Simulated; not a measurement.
# Cs2CuF4: checking a spin model with pencil and paper

The couplings of Cs2CuF4 come from one DFT run. What ordering temperature do they give in mean field, and can the program's values be reproduced by hand?

Main program and level: unnamed code; PBEsol with U = 6 eV on Cu d; plane-wave spin-polarised DFT, collinear, default PAW files, exchange couplings from one run's states.

In doubt: couplings from runs with rigid moments are approximate, which bears on exchange couplings and what follows from them.

**1. Set-up**

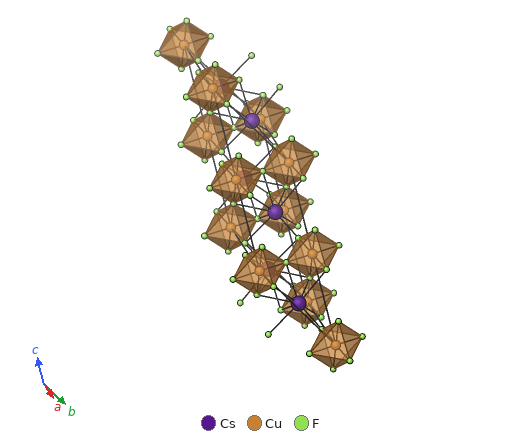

Start, viewed slightly off an axis; caesium purple, copper orange, fluorine green. Some periodic images of atoms are drawn too.

Coordinates:

```cif
data_structure
_symmetry_space_group_name_H-M 'P 1'
_symmetry_Int_Tables_number 1
_cell_length_a 7.6953
_cell_length_b 7.6953
_cell_length_c 15.3907
_cell_angle_alpha 147.402
_cell_angle_beta 147.402
_cell_angle_gamma 46.769
_cell_volume 263.56
loop_
_atom_site_label
_atom_site_type_symbol
_atom_site_fract_x
_atom_site_fract_y
_atom_site_fract_z
_atom_site_occupancy
Cs1 Cs 0.35436 0.35436 0.00000 1
Cs2 Cs 0.35436 0.35436 0.50000 1
Cs3 Cs 0.64564 0.64564 0.00000 1
Cs4 Cs 0.64564 0.64564 0.50000 1
Cu5 Cu 0.00000 0.00000 0.00000 1
Cu6 Cu 0.00000 0.00000 0.50000 1
F7 F 0.13391 0.13391 0.00000 1
F8 F 0.13391 0.13391 0.50000 1
F9 F 0.86609 0.86609 0.00000 1
F10 F 0.86609 0.86609 0.50000 1
F11 F 0.50000 0.00000 0.25000 1
F12 F 0.50000 0.00000 0.75000 1
F13 F 0.00000 0.50000 0.25000 1
F14 F 0.00000 0.50000 0.75000 1
```

**2. What the run gave**

input.yaml reads:

```yaml
crystal:
  lattice:
    - [-2.1597035575, 2.1597035575, 7.0632472]
    - [2.1597035575, -2.1597035575, 7.0632472]
    - [4.319407115, 4.319407115, -14.1264944]
  atoms:
    - { symbol: Cs, position: [0.35435957, 0.35435957, 0.0] }
    - { symbol: Cs, position: [0.35435957, 0.35435957, 0.5] }
    - { symbol: Cs, position: [0.64564043, 0.64564043, 0.0] }
    - { symbol: Cs, position: [0.64564043, 0.64564043, 0.5] }
    - { symbol: Cu, position: [0.0, 0.0, 0.0], spin: 0.8 }
    - { symbol: Cu, position: [0.0, 0.0, 0.5], spin: -0.8 }
    - { symbol: F, position: [0.13390815, 0.13390815, 0.0] }
    - { symbol: F, position: [0.13390815, 0.13390815, 0.5] }
    - { symbol: F, position: [0.86609184, 0.86609184, 0.0] }
    - { symbol: F, position: [0.86609184, 0.86609184, 0.5] }
    - { symbol: F, position: [0.5, 0.0, 0.25] }
    - { symbol: F, position: [0.5, 0.0, 0.75] }
    - { symbol: F, position: [0.0, 0.5, 0.25] }
    - { symbol: F, position: [0.0, 0.5, 0.75] }
magnetization:
  spin_polarized: true
kpoints:
  mp_grid: { grid: [10, 10, 5] }
  band_path:
    path:
      - [0.0, 0.0, 0.0]
      - [-0.5, -0.5, 1.0]
      - [-0.2967465409, -0.7032534591, 1.0]
      - [0.2967465409, -0.2967465409, 0.0]
      - [0.0, 0.0, 0.0]
      - [0.0, 0.0, -0.5]
      - [0.2967465409, -0.2967465409, -0.5]
    npoints: 11
hamiltonian:
  xc: pbesol
  hubbard:
    sites: [{ species: Cu, l: d, u_eff: 6.0, starting_ns: occupation_matrices }]
    projectors: ortho-atomic
scf:
  occupations: { method: fermi_dirac, width: 0.1 }
  lower_state_search: "off"
output:
  write_bands: true
  eigenstates:
    nscf_kmesh: { grid: [12, 12, 6] }
    top_band: c97
    exchange_couplings: { magnetic: [{ species: Cu }], moments: rigid }
checkpoint:
  read: ground.run
```

Run with:

```sh
$ dft run input.yaml --threads 4 --pin off --max-ram 8192MiB --backend cpu --events-out ev --progress --plain --runs-dir out
```

Numbers of over 12 decimals in the logs are rounded to 6 here.

Log:

```text
[...]
k-point 0 ↑: bands = [... 61 lower, 3.3882, 3.4219, 3.4337, 4.6122, 6.7881, 9.3912, 10.6648, 10.8272, ... 11 higher]
  k-point 1 ↑: bands = [... 61 lower, 3.3770, 3.3820, 3.5228, 4.4335, 6.8085, 9.7239, 10.8740, 10.9489, ... 11 higher]
  k-point 2 ↑: bands = [... 61 lower, 3.4119, 3.5899, 3.6294, 4.0170, 6.8359, 10.5193, 11.1940, 11.3187, ... 11 higher]
  k-point 92 ↓: bands = [... 61 lower, 3.2766, 3.6102, 3.6336, 4.0202, 6.8147, 11.1535, 11.1890, 11.2083, ... 11 higher]
Occupation matrices written to <dir>
[key lines of the parts left out:]
SCF converged after 12 iterations
Magnetization: 0.0000 μB (65.0000 up, 65.0000 down)
Free energy (F): -41931.702904 eV
Fermi energy:    5.596962 eV
```

Wall time 12 min (4 threads of Arm Neoverse V1, shared host); peak memory 4.7 GiB; 44 min of CPU time.

This run about the antiferromagnetic state, at rigid moments, gave the couplings below. The convention is E = −Σ J_ij e_i·e_j over ordered pairs of unit vectors, so every pair counts twice and J > 0 favours parallel moments. The Cu atoms that carry the moments see the same couplings, so one of them stands for all; s is +1 for neighbours whose moment is parallel in this state and −1 for opposed ones.

| distance (Å) | neighbours z | s | J (meV) |
| --- | --- | --- | --- |
| 4.32 | 4 | -1 | -1.39 |
| 6.11 | 4 | +1 | -0.157 |

Shells beyond 6.11 Å are left out: from this cut on the running sum stays, over the next shells, within 2.5 % of the sum out to 9.8 Å, so closeness to the program's value is partly built in; the exercise shows the formula.

**3. The molecular field**

In mean field each spin sees h = 2 J₀ m along its own direction, with J₀ = Σ z s J (the 2 comes from counting each pair twice). For classical unit spins m = coth x − 1/x with x = h/k_BT, which is x/3 for small x, so order sets in at k_BT = 2 J₀/3.

| distance (Å) | z × s × J | term (meV) | running J₀ (meV) | 2 J₀/3k_B (K) |
| --- | --- | --- | --- | --- |
| 4.32 | 4 × (-1) × (-1.39) | 5.56 | 5.56 | 43.0 |
| 6.11 | 4 × (+1) × (-0.157) | -0.628 | 4.93 | 38.2 |

With k_B = 0.08617 meV/K: T = 2 × 4.932 / (3 × 0.08617) = 38.2 K. The program, summing all shells, gives 38.1 K.

**4. A check against total energies**

The energy of a collinear order is −Σ z s J a spin, with the signs s of that order. Summed by program over every pair out to 9.8 Å, against the free energies of self-consistent runs at a smearing of 0.1 eV (meV a magnetic atom, above «antiferro q=(0,0,1/2) +−»; q in fractions of the reciprocal vectors of the smallest cell):

| typed order | from the couplings | self-consistent | largest moment (μB) |
| --- | --- | --- | --- |
| antiferro q=(0,1/2,0) +− | 4.28 | 3.16 | 0.76 |
| ferro + | 11.1 | 9.23 | 0.77 |

**5. What came out**

| Item | Value |
| --- | --- |
| J₀ from the table | 4.93 meV |
| mean-field temperature by hand | 38.2 K |
| mean-field temperature of the program | 38.1 K |

What this shows: The table gives J₀ = 4.93 meV and a mean-field temperature of 38.2 K, 0.086 % from the program's value. Summed by distance, the neighbours at 4.32 Å support the order most, with 5.56 meV. The negative terms, 1 of 2, work against the order and lower J₀ by 0.628 meV together. The couplings miss the energies of the other orders by up to 36 %; leaving out the last 1 Å of pairs moves the sums by under 0.01 meV. Couplings as large as those listed do not join the spins in all three directions, so the real order hangs on weaker ones, and an isotropic model of layers or chains alone would not order above 0 K. Mean field leaves out fluctuations and overshoots; the program gave no Tyablikov temperature for this state.

What this leaves open: This exercise is set only for crystals whose listed pairs give the program's mean-field value within 4 %, so that agreement is no test of the method. Temperatures are for classical spins of fixed length. Couplings at rigid moments can miss size and sign. The cell is a computed entry of a database, at its computed volume; whether it is the phase that this substance takes at low temperature was not checked, so the results belong to this structure alone. Left out of this account: 1 Monte Carlo run that failed a check (kept pairs that miss the full mean field or do not join the spins in all directions, a cold end out of equilibrium, or a doubtful anisotropy). The program's own search for lower states was off in the run that this rests on.

[Logs and program files are shortened in this print: banners, set-up blocks, solver, clock and traceback lines can be left out without a mark of their own.]

[Logs are printed without paths, hosts, clocks, repeated set-up lines and the standing remarks that a program may print on its own settings, such as how far it seeks lower states.]

[Hosts, paths, dates, database ids (printed as entryN), source tags and the programs' standing remarks are cut or masked in the printed files.]

[Where a cell is said to come from a database of computed structures, the database is the Materials Project.]
